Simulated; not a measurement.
# BP (F-43m): V_P, q = +2, part 2 of 2

Aim: the structure, spin and electronic states of V_P in BP (F-43m) with charge +2. The model is a cell of 54 host atoms with 1 P taken out.

Plane-wave PAW DFT, r2SCAN; relaxation and single points of a defect supercell at fixed charge in a uniform background.

So far: Starting point; Relaxing the atoms, r2SCAN.

**2. Relaxing the atoms, r2SCAN (continued)**

Level of this step: plane-wave PAW DFT, r2SCAN; relaxation of all atoms of a defect supercell at fixed charge in a uniform background; PAW set soft_1.

Relaxation path:

```csv
step,energy less that of the first step (eV),largest force component (eV/Å)
1,0.0000,1.8106
2,-1.7143,1.0455
3,-2.2031,0.4047
4,-2.2527,0.0528
5,-2.2544,0.0514
6,-2.2562,0.0811
7,-2.2582,0.0606
8,-2.2590,0.0588
9,-2.2590,0.0480
10,-2.2604,0.0055
11,-2.2604,0.0055
12,-2.2604,0.0012
13,-2.2604,0.0007
14,-2.2604,0.0007
15,-2.2604,0.0012
16,-2.2604,0.0018
17,-2.2604,0.0024
18,-2.2604,0.0028
19,8.3310,4.8795
20,-2.2604,0.0024
21,-2.2604,0.0036
22,-2.2605,0.0042
```

Relaxation step 19 was tried and not accepted.

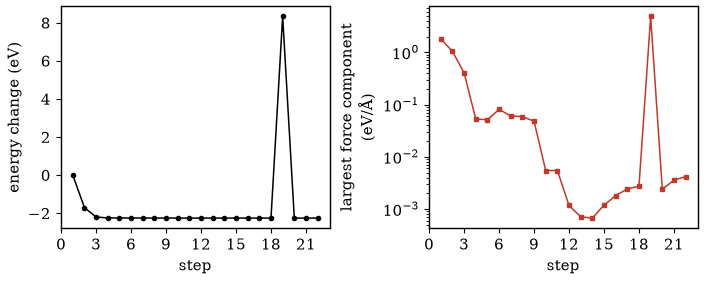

Energy and largest force along the relaxation.

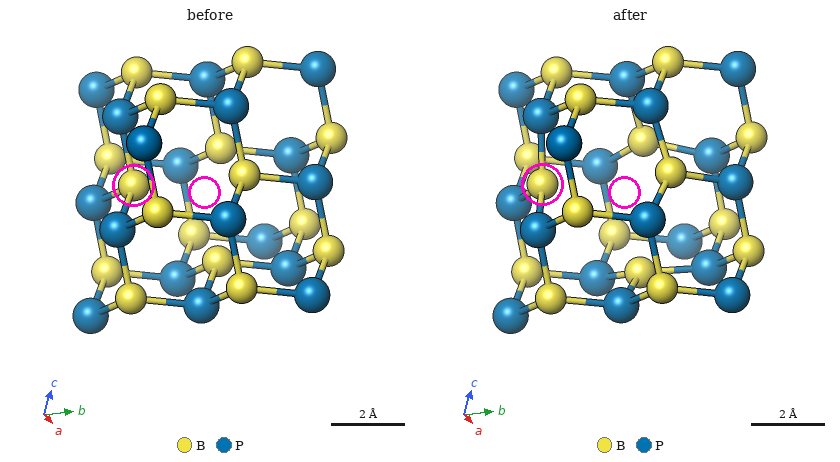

Before and after: the atoms that start within 5 Å of the centre. B28, which moves most, is ringed if it is among them. A ring with no atom in it marks the empty centre.

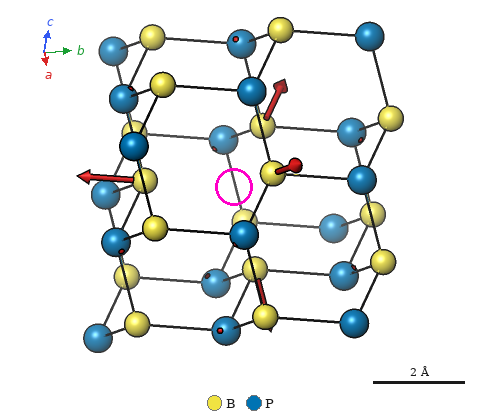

Displacements in the relaxation from the typed sites near the centre, exaggerated, the mean shift taken out; the longest in the cell stands for 0.33 Å. A ring marks the centre wherever it is empty.

The atoms that moved most (Å, from the sites as typed, ahead of the random displacement, the mean shift of all atoms taken out):

```csv
atom,dx,dy,dz,length
B28,-0.188,0.190,-0.187,0.327
B16,0.189,-0.188,-0.188,0.326
B32,-0.188,-0.187,0.189,0.326
B34,0.176,0.176,0.176,0.305
P45,-0.022,-0.001,-0.002,0.022
P21,-0.002,0.003,0.022,0.022
P25,-0.003,0.022,0.003,0.022
P51,0.003,-0.002,0.022,0.022
```

The largest force component ends at 0.0042 eV/Å, within the tolerance of 0.02 eV/Å. The energy fell by 2.26 eV, counted from the randomly displaced start.

Neighbours of the ideal centre at the end:

```csv
atom,distance (Å)
B34,2.296
B28,2.317
B32,2.320
B16,2.326
P27,3.253
P21,3.255
P11,3.255
P15,3.257
P6,3.257
P25,3.257
P4,3.258
P8,3.260
P13,3.261
P47,3.263
P45,3.263
P51,3.264
```

**3. Levels and charges at this geometry**

This run also reports how far each state near the gap is spread, and the spin density at the nuclei.

The input, qp2_M1.point/input.yaml:

```yaml
crystal:
  checkpoint: "../qp2_M1.relax.run"
  host: checkpoint
total_charge: 2
basis:
  ecutwfc: 500
  xc_grid: 2
hamiltonian:
  xc: r2scan
  pseudopotentials: { kind: paw, paw: { folder: soft_1 } }
kpoints:
  mp_grid: { grid: [2, 2, 2], shift: [0.5, 0.5, 0.5] }
magnetization:
  spin_polarized: true
  initial_magnetization: 1
  spin_locking: { lock_magnetization: hard }
scf:
  occupations: { method: fixed }
  max_iter: 60
output:
  forces: true
  eigenvalues: true
  charged_corrections:
    epsilon: 9.31
    static_epsilon: 9.42
    defect_position: [0.25, 0.583333, 0.583333]
  eigenstates: { localisation: true }
  populations: true
  efg: {}
checkpoint:
  read: "../qp2_M1.relax.run"
  write: "../qp2_M1.point.run"
  compress: false
  write_wavefunctions: false
  write_every: 100000
```

On the command line:

```sh
> dft run input.yaml --threads 4 --pin off --max-ram 7536MiB --backend cpu --events-out ev --progress --plain --runs-dir out
```

Numbers of over 12 decimals in the logs are rounded to 6 here.

The log of the run:

```text
[...]
crystal.checkpoint: the structure is that of <dir>, a `relax` run, at its step 22: its result, under r2scan at a charge of 2 e; 53 atoms read, 0 with a starting moment; crystal.structure_sha256 for this input is
[...]
Crystal: 53 atoms, lattice volume = 658.912 Å³
Basis set: ecut = 500 eV, 16625 PW (Γ), exchange–correlation on 144×144×144 points (8 copies of the dense FFT grid, shifted against one another)
Bands: 158, of which v1, the nominal top of the filled ones, is band 105 counted from 1 (104 counted from 0)
Symmetry: 1 space group operations
[...]
k-points: 4 of 8 (time reversal used)
[...]
Stability of the state it starts from, as read at its close in the collinear treatment: not read, because the mixer in use, unlike msr1, does not test its closes by its own steps (another_mixer); its run was given moments
Starting moments: Σ|m| = 1 μB on 53 of 53 sites; this step starts from the density that it was given
[...]
SCF iter   1: F=—  HF=-24002.221450 eV  |F-HF|=—  |Δ(HF+E_count)|=         —  Δρ=3.43e-7 (↑3.33e-7 ↓3.43e-7)  dr2=1.90e-9  dr2_τ=3.09e-12  dr2_m=2.83e-12  M=1.000 μB ∫|m|=1.153 μB  β_m=1.20  ethr=2.87e-12  ⟨swp⟩=3.6  Hψ=2945  notcnv=0
[...]
SCF iter   2: F=-24002.221450 eV  HF=-24002.221450 eV  |F-HF|=3.82e-10  |Δ(HF+E_count)|=  3.09e-10  Δρ=2.59e-7 (↑2.56e-7 ↓2.59e-7)  dr2=1.11e-9  dr2_τ=1.60e-12  dr2_m=4.19e-13  M=1.000 μB ∫|m|=1.153 μB  ethr=1.00e-12  ⟨swp⟩=1.0  Hψ=1296  notcnv=0
SCF 1 converged in 2 iterations: F = -24002.221450 eV  dr2 = 1.11e-9
[...]
this state was not tested for a lower state beside it, because the mixer in use, unlike msr1, does not test its closes by its own steps (another_mixer; see scf.mixing.algorithm and scf.lower_state_search)
SCF converged after 2 iterations
Magnetization: 1.0000 μB (105.0000 up, 104.0000 down)
Absolute magnetization: 1.1559 μB (∫|ρ↑−ρ↓|, with the PAW one-centre terms)
[...]
Per-site moments (μB) at R_I (Å): [(0.0039944, 0.819496), (0.00211075, 0.821953), (0.00266795, 0.817826), [... 50 left out ...]
Free energy (F): -24002.221450 eV
[...]
Internal energy: -24002.221450 eV  (E = F + TS)
E sigma→0 (E₀):  -24002.221450 eV
Fermi energy:    7.900538 (↑ 7.940646, ↓ 7.804310) eV
[...]
--- Forces (eV/Å), atoms counted from 1 ---
  atom   1  B     -0.00169758     0.00244208    -0.00198041
  atom   2  P      0.00191813    -0.00411018     0.00072955
  [... 3 atoms left out ...]
  atom   6  P      0.00016418     0.00067952    -0.00067826
  [... 4 atoms left out ...]
  atom  11  P      0.00191192    -0.00121713     0.00083501
  [... 3 atoms left out ...]
  atom  15  P      0.00070181    -0.00298240     0.00055809
  atom  16  B     -0.00053218     0.00036931    -0.00178136
  [... 4 atoms left out ...]
  atom  21  P     -0.00034586     0.00064200     0.00020065
  [... 3 atoms left out ...]
  atom  25  P      0.00180232    -0.00018469     0.00028205
  [... 1 atom left out ...]
  atom  27  P      0.00015015    -0.00313479     0.00019054
  atom  28  B      0.00002981     0.00074301    -0.00060390
  [... 3 atoms left out ...]
  atom  32  B     -0.00204619    -0.00080575    -0.00010034
  [... 1 atom left out ...]
  atom  34  B     -0.00024211     0.00340673     0.00029718
  [... 19 atoms left out ...]
  max |Σ_I F_I| component: 4.25e-3 eV/Å
--- PAW observables at the nuclei: V_zz in 10²¹ V/m², potentials from the cell's mean, atoms counted from 1 ---
  [... 10 lines on atoms farther from the defect left out ...]
  atom   6  P  V_zz =    +1.245836   η = 0.4533   by run symmetry: allowed
            electrostatic potential = -1493.889934 V   contact ρ = 16084.312277 e/Å³   contact ρ_s (e/Å³): all electrons -0.009979, valence -0.006525
  [... 8 lines on atoms farther from the defect left out ...]
  atom  11  P  V_zz =    +1.285401   η = 0.3556   by run symmetry: allowed
[...]
atom  15  P  V_zz =    +1.234876   η = 0.1652   by run symmetry: allowed
[...]
atom  16  B  V_zz =    +3.058333   η = 0.0188   by run symmetry: allowed
[...]
atom  21  P  V_zz =    +1.274093   η = 0.4586   by run symmetry: allowed
[...]
atom  25  P  V_zz =    +1.301437   η = 0.4526   by run symmetry: allowed
[...]
atom  27  P  V_zz =    +1.358803   η = 0.5175   by run symmetry: allowed
[...]
atom  28  B  V_zz =    +3.040316   η = 0.0094   by run symmetry: allowed
[...]
atom  32  B  V_zz =    +3.046078   η = 0.0134   by run symmetry: allowed
[...]
atom  34  B  V_zz =    +2.771996   η = 0.0199   by run symmetry: allowed
[...]
--- Charged-cell corrections in eV (Makov–Payne, q = +2.000 e, ε = 9.310 of the electrons, 9.420 with the ions) ---
[...]
E_corr1          = +1.026745  (monopole, q²α_M/2εL)
  F Makov-Payne    = n/a  (the rows are of the electrons' constant alone; dft place-levels tells what screens the charge)
[...]
--- Band table (eV; the first three rows and the last of 8) ---
[...]
[... further k-points left out ...]
--- Löwdin populations: 53 sites ---
  site symbol       q [e]    m [muB]
     0      B      3.5735     0.0056
     1      P      4.3111     0.0019
  [... 3 atoms left out ...]
     5      P      4.2947    -0.0049
  [... 4 atoms left out ...]
    10      P      4.2931    -0.0117
  [... 3 atoms left out ...]
    14      P      4.2933    -0.0109
    15      B      3.3551     0.1693
  [... 4 atoms left out ...]
    20      P      4.2949    -0.0066
  [... 3 atoms left out ...]
    24      P      4.2950    -0.0075
  [... 1 atom left out ...]
    26      P      4.2927    -0.0127
    27      B      3.3559     0.1594
  [... 3 atoms left out ...]
    31      B      3.3558     0.1621
  [... 1 atom left out ...]
    33      B      3.3824     0.2647
  [... 19 atoms left out ...]
  spilling = 0.008322 (of n_electrons = 209.000000)
```

Elapsed: 30 s, on 4 threads of Intel Xeon Platinum 8375C at 2.90GHz (Ice Lake), shared host; peak memory 3 GiB.

States next to the filling edge at the first k-point, on the run's own zero (eigenstates.tsv). The participation number counts the atoms that a state is spread over, of 53; bands count from 0.

```csv
spin,band,energy (eV),occupation,participation,largest share on,share
down,98,6.804,1.00,44.6,B40,0.03
down,99,7.013,1.00,47.7,B14,0.03
down,100,7.051,1.00,47.8,B26,0.03
down,101,7.109,1.00,44.8,B9,0.04
down,102,7.769,1.00,11.0,B28,0.16
down,103,7.804,1.00,45.5,B9,0.03
down,104,7.860,0.00,45.0,B9,0.04
down,105,9.812,0.00,8.6,B34,0.32
down,106,10.043,0.00,17.3,B28,0.18
down,107,10.051,0.00,17.8,B16,0.19
down,108,10.369,0.00,39.2,B28,0.08
up,99,6.998,1.00,47.3,B14,0.03
up,100,7.012,1.00,47.3,B26,0.03
up,101,7.078,1.00,44.9,B9,0.04
up,102,7.270,1.00,11.0,B34,0.15
up,103,7.774,1.00,44.7,B9,0.04
up,104,7.795,1.00,44.5,B9,0.04
up,105,9.296,0.00,6.6,B34,0.37
up,106,9.751,0.00,9.3,B16,0.29
up,107,9.755,0.00,9.2,B28,0.25
up,108,10.310,0.00,48.7,B16,0.04
up,109,10.316,0.00,49.0,B28,0.04
```

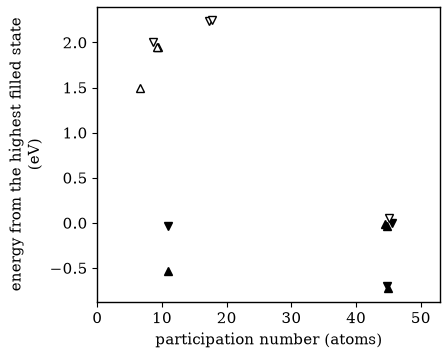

States next to the filling edge at the first k-point: energy against spread. Filled marks are occupied, open marks empty; triangles up and down are the spins.

Löwdin populations of the atoms near the centre, and their excess over far atoms of the same element, which can also hold differences between inequivalent host sites (the log counts sites from 0):

```csv
atom,distance from the centre (Å),electrons,excess
B34,2.30,3.382,-0.174
B28,2.32,3.356,-0.200
B32,2.32,3.356,-0.200
B16,2.33,3.355,-0.201
P27,3.25,4.293,-0.014
P21,3.25,4.295,-0.012
P11,3.25,4.293,-0.014
P15,3.26,4.293,-0.013
```

The largest moments in the atoms' spheres: B34 0.09, B16 0.06, B32 0.06, B28 0.05, B24 0.01, B20 0.01 μB.

Contact couplings A = (2/3) μ0 ge μB gN μN ρs / (2S h), for each element's most abundant magnetic isotope:

```csv
atom,isotope,distance from the centre (Å),contact spin density (e/Å³),A (MHz)
B34,11B,2.30,0.217,46.1
B16,11B,2.33,0.190,40.4
B32,11B,2.32,0.181,38.5
B28,11B,2.32,0.176,37.4
B52,11B,5.01,0.0889,18.9
B22,11B,5.02,0.0883,18.8
B30,11B,5.02,0.0883,18.8
P15,31P,3.26,-0.0616,-16.5
P11,31P,3.25,-0.0602,-16.2
P27,31P,3.25,-0.0582,-15.6
```

From the caveats of place-levels on the r2SCAN run of this state at a 2×2×2 shifted mesh, each cut to its opening words:

- charge +2 (1 μB): it parts from the run at its places by a charge that spreads by about 1.4 Å along one vector (1.4 Å or more is wide), by its potential at epsilon 9.31, taken [...]
- charge +2 (1 μB): a band-filling correction moves a carrier to the host's band edge, which changes its energy by -0.490 eV
- charge +2 (1 μB): its alignment with the host at atomic sites is doubtful: the mean over the far sites moves by -0.2194 eV from their farther parts to their nearer, more than [...]
- charge +2 (1 μB): flagged: stability check not made

**4. Summary of results**

```json
{"charge": "+2", "total moment": "1.00 μB, locked in the input", "energy gained in the first finished relaxation of this state as set up": "2.26 eV, from the randomly displaced start", "largest displacement from the ideal sites": "0.33 Å", "atoms nearest to the centre": "B 2.30, B 2.32, B 2.32, B 2.33, P 3.25, P 3.25, P 3.25, P 3.26, P 3.26, P 3.26, P 3.26, P 3.26, P 3.26, P 3.26 Å", "states at the filling edge": "highest filled above lowest empty"}
```

What this shows: At charge +2 the cell relaxes by 2.26 eV from its start (a figure that depends in part on that start) in its first finished relaxation; after the last one (r2SCAN) atoms stand up to 0.33 Å from the ideal sites. place-levels (r2SCAN) holds charge +2 at 1 μB, and puts (+3/+2) at 0.00 eV (with band filling) (no change of the lowest state) and (+2/+1) at -0.14 eV (with band filling) (no change of the lowest state) above the valence top, with a gap of 1.47 eV. The energy fell by 2.260 eV from the randomly displaced start; against the sites as typed, B28 ends farthest off, by 0.33 Å, once the mean shift is taken out. Against a neutral run at the same places, place-levels reads the difference in charge as wide (1.44 Å where it is widest against the cell, wide from 1.38 Å); the carrier so read can be that of either run. Under r2SCAN at a 2×2×2 shifted mesh, the highest filled level lies above the lowest empty one, over k-points or spin channels, which fixed occupations don't describe. Under r2SCAN at a 2×2×2 shifted mesh, the place-levels run that reads this state adds a band-filling term of -0.49 eV, which it does where it finds carriers beyond a band edge of the host. Under r2SCAN the spin or a carrier reads as spread out; as far as it is, those hyperfine couplings shrink as the cell grows and aren't those of a centre alone. Keep in mind: r2SCAN makes the gap too small and tends to spread out bound carriers.

[Logs are printed without paths, hosts, clocks, repeated set-up lines and the standing remarks that a program may print on its own settings, such as how far it seeks lower states.]

[Hosts, paths, dates, database ids (printed as entryN), source tags and the programs' standing remarks are cut or masked in the printed files.]

[A defect's name tells the site on which it was built; relaxed atoms can leave that site.]

[For some hosts the program warned that the k-mesh of the response run may be too coarse for force constants and the static dielectric constant; such warnings are not shown here.]
